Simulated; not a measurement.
## HfO2: band edges, effective masses and transport

How do electrons and holes move in HfO2? Find the band edges, their curvature and the transport coefficients against doping.

Method: DFT PBEsol, scalar-relativistic, plane waves, PAW; PAW set soft_1.

### Step 1. Set-up

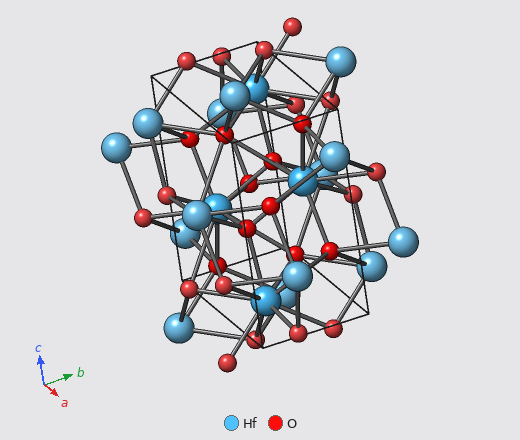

The cell as given, from a free direction (hafnium blue, oxygen red). Some periodic images of atoms are drawn too.

### Step 2. A first look on a coarse mesh

A coarse mesh with broad smearing shows cheaply whether there is a gap and how far the cell is from rest. The later settings follow from it.

The input, input.yaml:

```yaml
crystal:
  lattice:
    - [5.556395, 0.0, 0.0]
    - [0.0, 3.333597, 0.0]
    - [0.0, 0.0, 6.504995]
  atoms:
    - { symbol: Hf, position: [0.751318, 0.25, 0.107871] }
    - { symbol: Hf, position: [0.248682, 0.75, 0.892129] }
    - { symbol: Hf, position: [0.251318, 0.25, 0.392129] }
    - { symbol: Hf, position: [0.748682, 0.75, 0.607871] }
    - { symbol: O, position: [0.979206, 0.75, 0.341453] }
    - { symbol: O, position: [0.020794, 0.25, 0.658547] }
    - { symbol: O, position: [0.479206, 0.75, 0.158547] }
    - { symbol: O, position: [0.520794, 0.25, 0.841453] }
    - { symbol: O, position: [0.860501, 0.75, 0.9234] }
    - { symbol: O, position: [0.139499, 0.25, 0.0766] }
    - { symbol: O, position: [0.360501, 0.75, 0.5766] }
    - { symbol: O, position: [0.639499, 0.25, 0.4234] }
kpoints:
  mp_grid: { grid: [4, 6, 4] }
hamiltonian:
  xc: pbesol
  pseudopotentials: { kind: paw, paw: { folder: soft_1 }, xc_functional: pbe }
scf:
  occupations: { method: gaussian, width: 0.1 }
output:
  forces: true
  stress: true
  eigenvalues: true
basis:
  ecutwfc: 600.0
```

Run with:

```console
$ dft run input.yaml --threads 8 --pin off --max-ram 16384MiB --backend cpu --events-out ev --progress --plain --runs-dir out
```

Numbers of over 12 decimals in the logs are rounded to 6 here.

The program printed:

```text
Engine: dft, aarch64-unknown-linux-gnu
Pseudopotentials: kind: paw
Pseudopotential: Hf, paw, valence charge 26, recommended cutoff 420 eV (normal), soft_1/Hf.paw
Pseudopotential: O, paw, valence charge 6, recommended cutoff 420 eV (normal), soft_1/O.paw
Functional definition: PBEsol
  exchange = pbesol_x
  correlation = pbesol_c
Crystal: 12 atoms, lattice volume = 120.491 Å³
Basis set: ecut = 600 eV, 4023 PW (Γ), exchange–correlation on 90×54×108 points (8 copies of the dense FFT grid, shifted against one another)
Bands: 92, of which v1, the nominal top of the filled ones, is band 76 counted from 1 (75 counted from 0)
Symmetry: 8 space group operations
Space group: Pnma (ITA 62), of the structure as read, at distance tolerance 4.9e-5 Å
k-points: 36 of 96
Non-local potential: Hf, projectors of the file, l = 0: 3, l = 1: 2, l = 2: 2, l = 3: 3
Non-local potential: O, projectors of the file, l = 0: 2, l = 1: 2, l = 2: 1
PAW form: soft (Blöchl's): semilocal exchange-correlation on the pseudo side does not see the compensation charge
PAW frozen core: Hf, regenerated for the run's functional, and the local potential with it (the file was generated under x = pbe(κ = 0.804, μ = 0.219515), c = pbe(β = 0.066725))
PAW frozen core: O, regenerated for the run's functional, and the local potential with it (the file was generated under x = pbe(κ = 0.804, μ = 0.219515), c = pbe(β = 0.066725))
PAW one-centre angular grid: Hf, 590 points (default); XC on 64 Gauss nodes
PAW one-centre angular grid: O, 110 points (default); XC on 64 Gauss nodes
Initial density: superposition of atomic densities (chi_scale 0.1, normalization cell, long waves kept (reshape's long-wave potential 0.00 eV rms))
Initial wavefunctions: pseudopotential atomic-orbital guess
Functional: x = pbesol(κ = 0.804, μ = 0.123457), c = pbesol(β = 0.046)
SCF iter   1: F=—  HF=-66905.671563 eV  |F-HF|=—  |Δ(HF+E_count)|=         —  Δρ=1.03e-1  dr2=9.63e0  ethr=3.10e-3  ⟨swp⟩=5.0  Hψ=10374  notcnv=0  defer=4
preconditioner: auto → Resta (q_TF=auto, 2.836 Å⁻¹)  ε∞=5.5  [insulator: Δε(μ)=2.358 eV  Ē_g=19.198 eV  σ=0.100 eV  W_gap=1.00  n_scr=42 (ndim 8)  ℏωp=40.6 eV  f_vac=0.000  D(μ)=0.00/eV (n_scr^D=0)  ε∞_Penn≈5.5]
SCF iter   2: F=—  HF=-66903.626593 eV  |F-HF|=—  |Δ(HF+E_count)|=    2.04e0  Δρ=4.35e-2  dr2=1.60e0  ethr=3.10e-3  ⟨swp⟩=2.9  Hψ=6664  notcnv=0  defer=340
SCF iter   3: F=—  HF=-66903.225451 eV  |F-HF|=—  |Δ(HF+E_count)|=   4.01e-1  Δρ=2.41e-2  dr2=5.25e-1  ethr=1.05e-3  ⟨swp⟩=2.0  Hψ=5108  notcnv=0  defer=340
SCF iter   4: F=—  HF=-66903.148376 eV  |F-HF|=—  |Δ(HF+E_count)|=   7.71e-2  Δρ=8.01e-3  dr2=3.37e-2  ethr=3.46e-4  ⟨swp⟩=2.0  Hψ=5944  notcnv=0  defer=340
SCF iter   5: F=—  HF=-66903.162177 eV  |F-HF|=—  |Δ(HF+E_count)|=   1.38e-2  Δρ=3.08e-3  dr2=8.28e-3  ethr=2.22e-5  ⟨swp⟩=2.0  Hψ=4842  notcnv=0  defer=196
automatic band count: iteration 5 solves 88 bands in place of 92: the levels show a gap, and the empty bands left out lie too high to hold charge; the band table lists the bands solved (type scf.n_extra_bands for more)
SCF iter   6: F=—  HF=-66903.161100 eV  |F-HF|=—  |Δ(HF+E_count)|=   1.08e-3  Δρ=1.24e-3  dr2=1.44e-3  ethr=5.44e-6  ⟨swp⟩=2.0  Hψ=5708  notcnv=0  defer=196
SCF iter   7: F=—  HF=-66903.161039 eV  |F-HF|=—  |Δ(HF+E_count)|=   6.14e-5  Δρ=4.14e-4  dr2=1.42e-4  ethr=9.50e-7  ⟨swp⟩=2.0  Hψ=5132  notcnv=0  defer=196
SCF iter   8: F=—  HF=-66903.161105 eV  |F-HF|=—  |Δ(HF+E_count)|=   6.63e-5  Δρ=1.79e-4  dr2=2.48e-5  ethr=9.36e-8  ⟨swp⟩=2.0  Hψ=5708  notcnv=0  defer=196
SCF iter   9: F=—  HF=-66903.161264 eV  |F-HF|=—  |Δ(HF+E_count)|=   1.60e-4  Δρ=1.85e-5  dr2=2.59e-7  ethr=1.63e-8  ⟨swp⟩=2.0  Hψ=5268  notcnv=0  defer=196
SCF iter  10: F=-66903.161265 eV  HF=-66903.161265 eV  |F-HF|=2.62e-10  |Δ(HF+E_count)|=   1.47e-7  Δρ=4.15e-6  dr2=1.23e-8  ethr=6.58e-11  ⟨swp⟩=10.9  Hψ=13972  notcnv=0
SCF 1 converged in 10 iterations: F = -66903.161265 eV  dr2 = 1.23e-8
  greatest PAW one-centre occupation: 0.999 electrons in one spin orbital (limit 2), on the Hf atom at site 3 (counted from 0), in its partial waves of l = 0
SCF converged after 10 iterations
Free energy (F): -66903.161265 eV
Harris-Foulkes:  -66903.161265 eV  (|F-HF|=2.62e-10)
Internal energy: -66903.161265 eV  (E = F + TS)
E sigma→0 (E₀):  -66903.161265 eV
Fermi energy:    17.615071 eV
--- Per-component energies (eV) ---
  E_band       = 241.333010
  E_kinetic    = 2966.065488
  E_local      = -26215.791934  (includes V_loc(G=0)·N_el)
  E_nonlocal   = 704.077587
  E_hartree    = 12568.307371
  E_xc         = -1623.712090
  E_vxc        = -1744.656217  (∫ρ·V_xc dr)
  E_paw        = -31568.603458  (= ΣΔE_a)
  E_vpaw       = -604.968300  (= ΣTr[D̂ρ^β])
  E_aug_tail   = 0.001662  (compensation charges beyond the density's cutoff)
  E_ewald      = -23738.792418
  E_core_change = 5.286528  (= ΣΔE_core)
  E_smearing   = -0.000000  (= −TS)
  E_closure    = -0.000000  (closes the sum)
  Σ components = -66903.161265   (vs F -66903.161265, Δ=0.00e0)
--- Forces (eV/Å), atoms counted from 1 ---
  atom   1  Hf     0.00258869     0.00000000     0.01768616
  atom   2  Hf    -0.00258869     0.00000000    -0.01768616
  atom   3  Hf     0.00258869     0.00000000    -0.01768616
  atom   4  Hf    -0.00258869     0.00000000     0.01768616
  atom   5  O      0.00113220     0.00000000     0.02131852
  atom   6  O     -0.00113220     0.00000000    -0.02131852
  atom   7  O      0.00113220     0.00000000    -0.02131852
  atom   8  O     -0.00113220     0.00000000     0.02131852
  atom   9  O      0.00728732     0.00000000    -0.00023383
  atom  10  O     -0.00728732     0.00000000     0.00023383
  atom  11  O      0.00728732     0.00000000     0.00023383
  atom  12  O     -0.00728732     0.00000000    -0.00023383
  max |Σ_I F_I| component: 9.97e-18 eV/Å
--- Stress (GPa, compression-positive) ---
       -5.790834       0.000000       0.000000
        0.000000      -5.836961       0.000000
        0.000000       0.000000      -5.641227
  P = ⅓ Tr σ = -5.7563 GPa (-57.563 kbar)
--- Band table (eV; the first three rows and the last of 36) ---
  k-point 0: bands = [... 72 lower, 15.1341, 15.6046, 15.8939, 15.9384, 19.2917, 20.2072, 20.3125, 20.8637, ... 8 higher]
  k-point 1: bands = [... 72 lower, 15.3337, 15.4955, 15.5991, 15.7654, 19.6158, 20.2946, 20.3679, 20.9746, ... 8 higher]
  k-point 2: bands = [... 72 lower, 15.3824, 15.3824, 15.5460, 15.5460, 20.1541, 20.1541, 20.9091, 20.9091, ... 8 higher]
  k-point 35: bands = [... 72 lower, 15.2223, 15.2223, 15.2223, 15.2223, 21.7111, 21.7111, 21.7111, 21.7111, ... 8 higher]
```

Wall time 8.2 s (8 threads of Arm Neoverse V1, shared host); peak memory 1.3 GiB; 60 s of CPU time.

The column dr2 measures how far the density is from self-consistency, as an energy; F and HF (Harris–Foulkes) agree once it is small.

A gap read on the k-mesh alone can miss the band edges.

This step gave:

```
free energy                         : -66903.1613 eV
pressure                            : -5.756 GPa
energy per atom                     : -5575.2634 eV
volume per atom                     : 10.04 Å³/atom
VBM k                               : 0, 0, 0
CBM k                               : 0, 0, 0
gap on the ground-state mesh        : 3.353 eV
direct gap on the ground-state mesh : 3.353 eV
```

The cell starts stretched (-5.8 GPa), and the mesh shows a gap of 3.35 eV.

### Step 3. Relaxing the structure

Gaps and masses hang on the geometry, which is therefore relaxed at this level first.

input.yaml: that of step 2 with these lines changed.

```diff
@@ -24,3 +24,3 @@
 scf:
-  occupations: { method: gaussian, width: 0.1 }
+  occupations: { method: gaussian, width: 0.02 }
 output:
@@ -31 +31,6 @@
   ecutwfc: 600.0
+relax:
+  adjacent_minimum: "off"
+  f_tol: 0.005
+  max_steps: 80
+  cell: { stress_tol: 0.05 }
```

The program printed:

```text
[...]
Crystal: 12 atoms, lattice volume = 120.491 Å³
Basis set: ecut = 600 eV, 4023 PW (Γ), exchange–correlation on 90×54×108 points (8 copies of the dense FFT grid, shifted against one another)
Bands: 92, of which v1, the nominal top of the filled ones, is band 76 counted from 1 (75 counted from 0)
Symmetry: 8 space group operations
[...]
k-points: 36 of 96
[...]
SCF iter   1: F=—  HF=-66905.671552 eV  |F-HF|=—  |Δ(HF+E_count)|=         —  Δρ=1.03e-1  dr2=9.63e0  ethr=3.10e-3  ⟨swp⟩=5.9  Hψ=10007  notcnv=0  defer=86
[...]
SCF iter  10: F=-66903.161265 eV  HF=-66903.161265 eV  |F-HF|=1.89e-10  |Δ(HF+E_count)|=   1.47e-7  Δρ=4.14e-6  dr2=1.22e-8  ethr=6.58e-11  ⟨swp⟩=10.3  Hψ=15129  notcnv=0
SCF 1 converged in 10 iterations: F = -66903.161265 eV  dr2 = 1.22e-8
[...]
relax step   1: F+E_penalty+E_count = -66903.16126460 eV  Δ(F+E_penalty+E_count) = +0.000e0 eV  max|allowed force component| = 2.132e-2 eV/Å  Δτ_max = 0.0000 Å  P = -5.756 GPa  Ω = 120.491 Å³  (10 SCF iters, dr2 threshold 1.00e-7 eV, accepted)
Crystal: 12 atoms, lattice volume = 117.116 Å³
Basis set: ecut = 600 eV, 3929 PW (Γ), exchange–correlation on 90×54×108 points (8 copies of the dense FFT grid, shifted against one another)
[...]
iter 1 solved again at ethr=1.05e-5 eV; its pass at ethr=3.10e-3 eV (dr2=1.59e-2 eV) is discarded
[...]
SCF iter   7: F=-66903.205811 eV  HF=-66903.205812 eV  |F-HF|=7.33e-7  |Δ(HF+E_count)|=   3.43e-8  Δρ=3.09e-5  dr2=8.13e-7  ethr=7.89e-10  ⟨swp⟩=7.5  Hψ=15482  notcnv=0
SCF 2 converged in 7 iterations: F = -66903.205811 eV  dr2 = 8.13e-7
[...]
relax step   2: F+E_penalty+E_count = -66903.20581135 eV  Δ(F+E_penalty+E_count) = -4.455e-2 eV  max|allowed force component| = 1.872e-1 eV/Å  Δτ_max = 0.0155 Å  P = +1.577 GPa  Ω = 117.116 Å³  energy of the carried Pulay correction = +5.576e-4 eV  (7 SCF iters, dr2 threshold 1.20e-6 eV, accepted)
Crystal: 12 atoms, lattice volume = 117.704 Å³
Basis set: ecut = 600 eV, 3939 PW (Γ), exchange–correlation on 90×54×108 points (8 copies of the dense FFT grid, shifted against one another)
[...]
SCF iter   6: F=-66903.213195 eV  HF=-66903.213195 eV  |F-HF|=5.87e-8  |Δ(HF+E_count)|=   2.09e-7  Δρ=1.61e-5  dr2=1.86e-7  ethr=7.89e-10  ⟨swp⟩=6.3  Hψ=14889  notcnv=0
SCF 3 converged in 6 iterations: F = -66903.213195 eV  dr2 = 1.86e-7
relax step   3: F+E_penalty+E_count = -66903.21319518 eV  Δ(F+E_penalty+E_count) = -7.384e-3 eV  max|allowed force component| = 9.636e-2 eV/Å  Δτ_max = 0.0107 Å  P = +0.276 GPa  Ω = 117.704 Å³  energy of the carried Pulay correction = +4.593e-4 eV  (6 SCF iters, dr2 threshold 1.20e-6 eV, accepted)
[...]
relax step   4: F+E_penalty+E_count = -66903.21572497 eV  Δ(F+E_penalty+E_count) = -2.530e-3 eV  max|allowed force component| = 5.423e-2 eV/Å  Δτ_max = 0.0188 Å  P = -0.069 GPa  Ω = 117.449 Å³  energy of the carried Pulay correction = +5.018e-4 eV  (7 SCF iters, dr2 threshold 5.80e-7 eV, accepted)
[...]
relax step   5: F+E_penalty+E_count = -66903.21721906 eV  Δ(F+E_penalty+E_count) = -1.494e-3 eV  max|allowed force component| = 1.618e-2 eV/Å  Δτ_max = 0.0064 Å  P = -0.043 GPa  Ω = 117.541 Å³  energy of the carried Pulay correction = +4.865e-4 eV  (7 SCF iters, dr2 threshold 1.84e-7 eV, accepted)
[...]
relax step   6: F+E_penalty+E_count = -66903.21738615 eV  Δ(F+E_penalty+E_count) = -1.671e-4 eV  max|allowed force component| = 5.522e-3 eV/Å  Δτ_max = 0.0029 Å  P = -0.012 GPa  Ω = 117.518 Å³  energy of the carried Pulay correction = +4.903e-4 eV  (5 SCF iters, dr2 threshold 6.69e-8 eV, accepted)
[...]
relax step   7: F+E_penalty+E_count = -66903.21739250 eV  Δ(F+E_penalty+E_count) = -6.351e-6 eV  max|allowed force component| = 1.224e-3 eV/Å  Δτ_max = 0.0003 Å  P = +0.001 GPa  Ω = 117.515 Å³  energy of the carried Pulay correction = +4.909e-4 eV  (6 SCF iters, dr2 threshold 1.91e-9 eV, accepted)
[...]
SCF iter   4: F=-66903.216913 eV  HF=-66903.216913 eV  |F-HF|=0.00e0  |Δ(HF+E_count)|=  2.04e-10  Δρ=2.36e-7  dr2=1.91e-11  ethr=1.00e-12  ⟨swp⟩=4.4  Hψ=11730  notcnv=0
SCF 8 converged in 4 iterations: F = -66903.216913 eV  dr2 = 1.91e-11
relax step   8: F+E_penalty+E_count = -66903.21691279 eV  Δ(F+E_penalty+E_count) = +4.797e-4 eV  max|allowed force component| = 1.249e-3 eV/Å  Δτ_max = 0.0000 Å  P = -0.000 GPa  Ω = 117.515 Å³  stress off target by 4.07e-3 GPa  SCF on the basis re-selected at this cell (its energy is not comparable with the rows above)  (4 SCF iters)
basis re-selected at this cell: Δ(F+E_penalty+E_count) = +4.797e-4 eV, ΔP = -0.001 GPa vs the last step (what re-selecting the basis moved, of the pressure what is left beyond the Pulay correction that the steps carried, after the strain that the cell walked since its last selection, with what the two solves' SCF thresholds leave and, on support functions, any second-order correction that the steps lacked; it is no m [...]
SCF converged after 4 iterations
Free energy (F): -66903.216913 eV
[...]
Internal energy: -66903.216913 eV  (E = F + TS)
E sigma→0 (E₀):  -66903.216913 eV
Fermi energy:    18.121936 eV
[...]
--- Forces (eV/Å), atoms counted from 1 ---
  atom   1  Hf    -0.00051683    -0.00000000     0.00124866
  atom   2  Hf     0.00051683    -0.00000000    -0.00124866
  atom   3  Hf    -0.00051683    -0.00000000    -0.00124866
  atom   4  Hf     0.00051683     0.00000000     0.00124866
  atom   5  O      0.00005368     0.00000000     0.00005273
  atom   6  O     -0.00005368     0.00000000    -0.00005273
  atom   7  O      0.00005368     0.00000000    -0.00005273
  atom   8  O     -0.00005368     0.00000000     0.00005273
  atom   9  O      0.00017345     0.00000000    -0.00095817
  atom  10  O     -0.00017345     0.00000000     0.00095817
  atom  11  O      0.00017345     0.00000000     0.00095817
  atom  12  O     -0.00017345     0.00000000    -0.00095817
  max |Σ_I F_I| component: 1.21e-17 eV/Å
--- Stress (GPa, compression-positive) ---
       -0.003440       0.000000       0.000000
        0.000000       0.004065       0.000000
        0.000000       0.000000      -0.001083
  P = ⅓ Tr σ = -0.0002 GPa (-0.002 kbar)
--- Band table (eV; the first three rows and the last of 36) ---
  k-point 0: bands = [... 72 lower, 15.6245, 16.1914, 16.4146, 16.4744, 19.7695, 20.8758, 20.8783, 21.4646, ... 12 higher]
  k-point 1: bands = [... 72 lower, 15.8654, 16.0199, 16.1848, 16.2850, 20.1193, 20.8563, 21.0026, 21.5749, ... 12 higher]
  k-point 2: bands = [... 72 lower, 15.8965, 15.8965, 16.1096, 16.1096, 20.7095, 20.7095, 21.4301, 21.4301, ... 12 higher]
  k-point 35: bands = [... 72 lower, 15.7589, 15.7589, 15.7589, 15.7589, 22.4748, 22.4748, 22.4748, 22.4748, ... 12 higher]
--- Relaxed structure (7 steps of the walk, 7 accepted, 1 SCFs on fresh bases) ---
  F+E_penalty+E_count = -66903.21691279 eV   max|allowed force component| = 1.249e-3 eV/Å   (the final SCF, on the basis selected at the relaxed cell)
  cell:  # Å, volume = 117.5146 Å³
    - [5.527166, 0.0, 0.0]
    - [0.0, 3.294129, 0.0]
    - [0.0, 0.0, 6.454293]
  atoms:
    - { symbol: Hf, position: [0.753136, 0.25, 0.111261] }
    - { symbol: Hf, position: [0.246864, 0.750000, 0.888739] }
    - { symbol: Hf, position: [0.253136, 0.25, 0.388739] }
    - { symbol: Hf, position: [0.746864, 0.750000, 0.611261] }
    - { symbol: O, position: [0.976468, 0.750000, 0.339473] }
    - { symbol: O, position: [0.023532, 0.25, 0.660527] }
    - { symbol: O, position: [0.476468, 0.750000, 0.160527] }
    - { symbol: O, position: [0.523532, 0.25, 0.839473] }
    - { symbol: O, position: [0.859652, 0.750000, 0.925411] }
    - { symbol: O, position: [0.140348, 0.25, 0.074589] }
    - { symbol: O, position: [0.359652, 0.750000, 0.574589] }
    - { symbol: O, position: [0.640348, 0.25, 0.425411] }
```

Run time: 59 s. Hardware: 8 threads; peak memory 1.3 GiB; 7.6 min of CPU time.

Relaxation path:

| step | energy less that of the first step (eV) | largest force component (eV/Å) | pressure (GPa) | volume (Å³) |
| --- | --- | --- | --- | --- |
| 1 | 0.0000 | 0.0213 | -5.76 | 120.49 |
| 2 | -0.0445 | 0.1872 | 1.58 | 117.12 |
| 3 | -0.0519 | 0.0964 | 0.28 | 117.70 |
| 4 | -0.0545 | 0.0542 | -0.07 | 117.45 |
| 5 | -0.0560 | 0.0162 | -0.04 | 117.54 |
| 6 | -0.0561 | 0.0055 | -0.01 | 117.52 |
| 7 | -0.0561 | 0.0012 | 0.00 | 117.51 |
| 8* | -0.0556 | 0.0012 | 0.00 | 117.51 |

Relaxation steps marked * repeat the geometry before them on a plane-wave basis chosen anew for their cell, so energy and pressure can jump there.

Forces are held to the 8 operations that the run works with; a distortion that breaks them can't arise in this run.

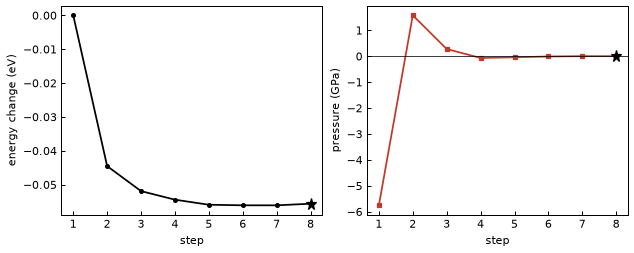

Energy and pressure along the relaxation. Stars mark steps on a basis chosen anew.

| conventional cell, symmetrised | before | after | change |
| --- | --- | --- | --- |
| a (Å) | 5.556 | 5.527 | -0.5 % |
| b (Å) | 3.334 | 3.294 | -1.2 % |
| c (Å) | 6.505 | 6.454 | -0.8 % |
| volume (Å³/atom) | 10.04 | 9.79 | -2.5 % |

The atoms that moved most (Å, as changes of fractional coordinates times the final cell):

| atom | dx | dy | dz | length |
| --- | --- | --- | --- | --- |
| Hf3 | 0.010 | 0.000 | -0.022 | 0.024 |
| Hf4 | -0.010 | 0.000 | 0.022 | 0.024 |
| Hf1 | 0.010 | 0.000 | 0.022 | 0.024 |
| Hf2 | -0.010 | 0.000 | -0.022 | 0.024 |
| O5 | -0.015 | 0.000 | -0.013 | 0.020 |
| O6 | 0.015 | 0.000 | 0.013 | 0.020 |
| O7 | -0.015 | 0.000 | 0.013 | 0.020 |
| O8 | 0.015 | 0.000 | -0.013 | 0.020 |

This step gave:

```yaml
free_energy: -66903.2169 eV
pressure: -1.53e-4 GPa
energy_per_atom: -5575.2681 eV
volume_per_atom: 9.793 Å³/atom
gap_on_the_ground_state_mesh: 3.295 eV
direct_gap_on_the_ground_state_mesh: 3.295 eV
```

The relaxation ends with a largest force component of 0.0012 eV/Å and a pressure of 0.00 GPa.

(Continued in part 2 of 3.)

[Launcher and loader lines and one remark on files are left out of these logs.]

[Logs are printed without paths, hosts, clocks, repeated set-up lines and the standing remarks that a program may print on its own settings, such as how far it seeks lower states.]

[Hosts, paths, dates, database ids (printed as entryN), source tags and the programs' standing remarks are cut or masked in the printed files.]
